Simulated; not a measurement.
# P_Si in Si3N4 (P6_3/m), charge +1, part 2 of 2

How does the lattice of Si3N4 (P6_3/m) respond to P_Si at charge +1, and which states lie at the filling edge? The model is a cell of 126 host atoms with 1 Si taken out and 1 P put in.

Plane-wave PAW DFT, PBEsol; relaxation and single points of a defect supercell at fixed charge in a uniform background.

So far: The starting structure; Relaxing the atoms, PBEsol.

## (3) Single point on the relaxed structure

Level of this step: plane-wave PAW DFT, PBEsol; single point of a charged defect supercell on the structure relaxed with PBEsol; PAW set soft_1.

Defect states can disperse in a cell of this size, so the energy is taken again at a 2×2×2 shifted mesh, on the relaxed structure. This run also reports how far each state near the gap is spread.

The sampling is now a 2×2×2 shifted mesh.

The input, qp1.point/input.yaml:

```yaml
crystal:
  checkpoint: "../qp1.relax.run"
  host: checkpoint
total_charge: 1
basis:
  ecutwfc: 420
  xc_grid: 2
hamiltonian:
  xc: pbesol
  pseudopotentials: { kind: paw, paw: { folder: soft_1 }, xc_functional: pbe }
kpoints:
  mp_grid: { grid: [2, 2, 2], shift: [0.5, 0.5, 0.5] }
scf:
  occupations: { method: fermi_dirac, width: 0.01 }
  max_iter: 80
output:
  forces: true
  eigenvalues: true
  charged_corrections:
    epsilon: [4.29, 4.29, 4.37]
    static_epsilon: [8.29, 8.29, 8.25]
    defect_position: [0.352834, 0.473222, 0.583333]
  eigenstates: { localisation: true }
  populations: true
  band_densities: [{ bands: [v1, v1] }, { bands: [c1, c1] }]
  write_density: true
  write_potential: true
  volumetric_format: npy
  elf: true
checkpoint:
  read: "../qp1.relax.run"
  write: "../qp1.point.run"
  compress: false
  write_wavefunctions: false
  write_every: 100000
```

Launch:

```sh
$ dft run input.yaml --threads 8 --pin off --max-ram 22609MiB --backend cpu --events-out ev --progress --plain --runs-dir out
```

Numbers of over 12 decimals in the logs are rounded to 6 here.

The log of the run:

```text
[...]
crystal.checkpoint: the structure is that of <dir>, a `relax` run, at its step 5: its result, under pbesol at a charge of 1 e; 126 atoms read, 0 with a starting moment; crystal.structure_sha256 for this input is
[...]
Crystal: 126 atoms, lattice volume = 1318.628 Å³
Basis set: ecut = 420 eV, 25805 PW (Γ), exchange–correlation on 180×180×120 points (8 copies of the dense FFT grid, shifted against one another)
Bands: 414, of which v1, the nominal top of the filled ones, is band 288 counted from 1 (287 counted from 0)
Symmetry: 1 space group operations
[...]
k-points: 4 of 8 (time reversal used)
[...]
Stability of the state it starts from, as read at its close in the unpolarized treatment: not read negative (Ritz values of 1 − χ₀K, real part plus size of imaginary part, from 1.1 to 1.5, by its mixing steps under no symmetry)
[...]
iter 1 solved again at ethr=2.97e-7 eV; its pass at ethr=3.10e-3 eV (dr2=1.71e-3 eV) is discarded
[...]
SCF iter   4: F=-61090.454316 eV  HF=-61090.454316 eV  |F-HF|=2.05e-8  |Δ(HF+E_count)|=   5.02e-8  Δρ=1.01e-6  dr2=2.20e-8  ethr=1.74e-11  ⟨swp⟩=15.8  Hψ=11550  notcnv=0
SCF 1 converged in 4 iterations: F = -61090.454316 eV  dr2 = 2.20e-8
[...]
SCF converged after 4 iterations
Free energy (F): -61090.454316 eV
[...]
Internal energy: -61090.454316 eV  (E = F + TS)
E sigma→0 (E₀):  -61090.454316 eV
Fermi energy:    10.134689 eV
[...]
--- Forces (eV/Å), atoms counted from 1 ---
  atom   1  Si     0.00217733    -0.00533738     0.00002763
  atom   2  Si    -0.00695751    -0.00379395     0.00763121
  [... 41 atoms left out ...]
  atom  44  P     -0.01565384     0.01791795    -0.00050793
  [... 7 atoms left out ...]
  atom  52  Si    -0.00011410     0.00245508    -0.00093570
  [... 3 atoms left out ...]
  atom  56  Si     0.01045217    -0.00165661    -0.00193500
  [... 5 atoms left out ...]
  atom  62  N     -0.00044647    -0.00550093    -0.00062828
  [... 4 atoms left out ...]
  atom  67  N      0.00252405     0.00456647    -0.00166155
  [... 3 atoms left out ...]
  atom  71  N      0.01028847    -0.00007114     0.00401858
  [... 14 atoms left out ...]
  atom  86  Si    -0.00536380    -0.00254329    -0.00750754
  [... 4 atoms left out ...]
  atom  91  Si     0.00026980     0.00646315     0.00163627
  [... 21 atoms left out ...]
  atom 113  N      0.00941761    -0.00145807    -0.00399703
  [... 13 atoms left out ...]
  max |Σ_I F_I| component: 9.72e-6 eV/Å
[...]
F Makov-Payne    = n/a  (the rows are of the electrons' constant alone; dft place-levels tells what screens the charge)
[...]
--- Band table (eV) ---
[...]
[... further k-points left out ...]
--- Löwdin populations: 126 sites ---
  site symbol       q [e]
     0     Si      2.6398
     1     Si      2.6431
  [... 41 atoms left out ...]
    43      P      3.2666
  [... 7 atoms left out ...]
    51     Si      2.6438
  [... 3 atoms left out ...]
    55     Si      2.6434
  [... 5 atoms left out ...]
    61      N      5.8688
  [... 4 atoms left out ...]
    66      N      5.8671
  [... 3 atoms left out ...]
    70      N      5.8615
  [... 14 atoms left out ...]
    85     Si      2.6431
  [... 4 atoms left out ...]
    90     Si      2.6446
  [... 21 atoms left out ...]
   112      N      5.8615
  [... 13 atoms left out ...]
  spilling = 0.014169 (of n_electrons = 576.000000)
--- Band densities, each state counted as filled ---
  window                                       electrons  max residual (eV)  cut levels
  bands: [v1, v1]                               2.000000             3.3e-9           0
  bands: [c1, c1]                               2.000000             2.2e-4           0
```

Elapsed: 2.1 min, on 8 threads of Arm Neoverse V2, shared host; peak memory 9.1 GiB; 16 min of CPU time.

Reading the cycles: dr2 is the Hartree energy of the density residual (eV), the measure of convergence; HF is the Harris–Foulkes estimate of the energy, which meets the free energy F at convergence.

Under PBEsol at a 2×2×2 shifted mesh the largest force component on this structure is 0.02 eV/Å.

States next to the filling edge at the first k-point, on the run's own zero (eigenstates.tsv). The participation number counts the atoms that a state is spread over, of 126; bands count from 0.

```tsv
spin	band	energy (eV)	occupation	participation	largest share on	share
both	282	7.614	2.00	24.2	N103	0.07
both	283	7.665	2.00	59.5	N40	0.03
both	284	7.740	2.00	28.4	N24	0.08
both	285	7.832	2.00	26.5	N19	0.08
both	286	7.863	2.00	70.6	N21	0.03
both	287	7.928	2.00	40.1	N63	0.05
both	288	12.257	0.00	14.1	P44	0.15
both	289	12.453	0.00	38.3	P44	0.11
both	290	12.518	0.00	44.2	P44	0.08
both	291	12.715	0.00	96.0	Si52	0.02
both	292	12.874	0.00	83.1	P44	0.05
```

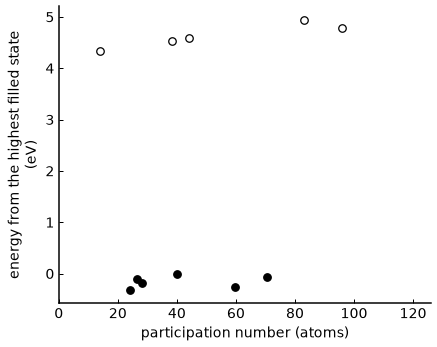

States next to the filling edge at the first k-point: energy against spread. Filled marks are occupied, open marks empty.

Under PBEsol at the first k-point of a 2×2×2 shifted mesh, the highest filled state is spread over 40 of 126 atoms, and the lowest empty one, 4.33 eV above it, is spread over 14 of 126 atoms.

Löwdin populations of the atoms near the centre, and their excess over far atoms of the same element, which can also hold differences between inequivalent host sites (the log counts sites from 0):

```tsv
atom	distance from the centre (Å)	electrons	excess
P44	0.01	3.267	-
N113	1.66	5.861	-0.038
N71	1.66	5.862	-0.038
N62	1.66	5.869	-0.031
N67	1.67	5.867	-0.033
Si86	2.91	2.643	0.003
Si2	2.91	2.643	0.003
Si52	3.00	2.644	0.004
```

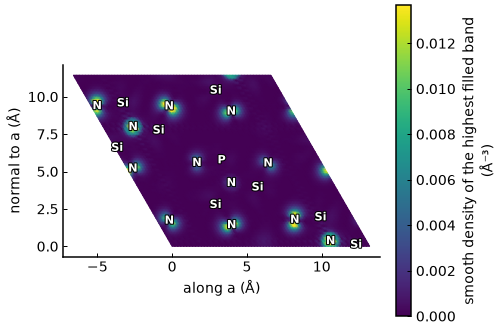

Smooth density of the highest filled band in the ab plane at fractional z = 0.583, through the centre, with atoms of Si and P and N within 0.45 Å of it.

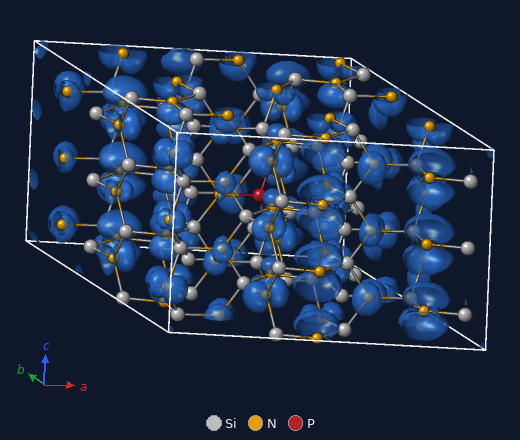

Surface of smooth density of the highest filled band = 0.0032 Å⁻³, which holds about 70 % of the integral of its size.

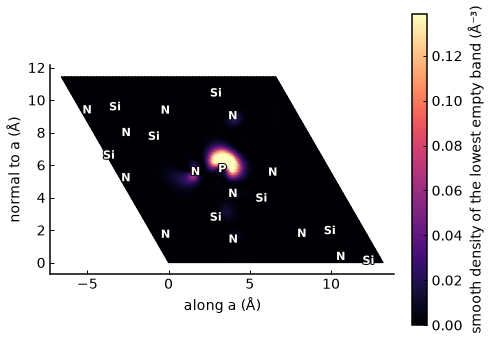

Smooth density of the lowest empty band in the ab plane at fractional z = 0.583, through the centre, with atoms of Si and P and N within 0.45 Å of it.

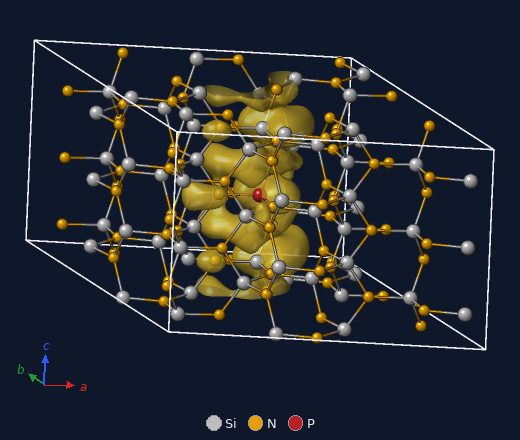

Surface of smooth density of the lowest empty band = 0.0086 Å⁻³, which holds about 70 % of the integral of its size.

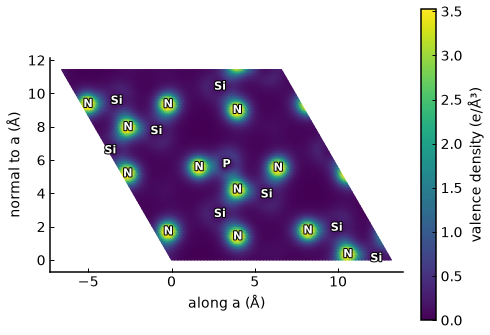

Valence density in the ab plane at fractional z = 0.583, through the centre, with atoms of Si and P and N within 0.45 Å of it. It is the smooth field of the valence electrons, not physical close to the nuclei.

From the caveats of place-levels on the PBEsol run of this state at a 2×2×2 shifted mesh, each cut to its opening words:

- charge +1: it parts from the run at its places by a charge that spreads by about 3.1 Å along one vector (1.5 Å or more is wide), by its potential at epsilon [4.29, 4.29, [...]

## (4) What came out

```json
{
  "charge": "+1",
  "total moment": "none, the run has no spin polarisation",
  "energy gained in the first finished relaxation of this state as set up": "5.30 eV, from the randomly displaced start",
  "largest displacement from the ideal sites": "0.08 Å",
  "neighbours of P44": "N 1.66, N 1.67, N 1.67, N 1.67, Si 2.91, Si 2.91 Å",
  "move of P44 off its site": "0.01 Å",
  "highest filled state at the first k-point": "spread over 40 of 126 atoms",
  "lowest empty state at the first k-point": "4.33 eV above it, spread over 14 of 126 atoms"
}
```

At charge +1 the cell relaxes by 5.30 eV from its start (a figure that depends in part on that start) in its first finished relaxation; after the last one (PBEsol) atoms stand up to 0.08 Å from the ideal sites; at the first k-point the highest filled state is spread over 40 of 126 atoms and the lowest empty one lies 4.33 eV above it. place-levels (PBEsol) holds charge +1 at 0 μB, and puts (+1/0) at 3.79 eV (no change of the lowest state) above the valence top, with a gap of 4.19 eV. The energy fell by 5.297 eV from the randomly displaced start; against the sites as typed, N71 ends farthest off, by 0.08 Å, once the mean shift is taken out. Against a neutral run at the same places, place-levels reads the difference in charge as wide (3.08 Å where it is widest against the cell, wide from 1.51 Å); the carrier so read can be that of either run. Limits: the images are only 8.7 Å apart; PBEsol makes the gap too small and tends to spread out bound carriers.

[Logs are printed without paths, hosts, clocks, repeated set-up lines and the standing remarks that a program may print on its own settings, such as how far it seeks lower states.]

[Hosts, paths, dates, database ids (printed as entryN), source tags and the programs' standing remarks are cut or masked in the printed files.]

[A defect's name tells the site on which it was built; relaxed atoms can leave that site.]

[For some hosts the program warned that the k-mesh of the response run may be too coarse for force constants and the static dielectric constant; such warnings are not shown here.]
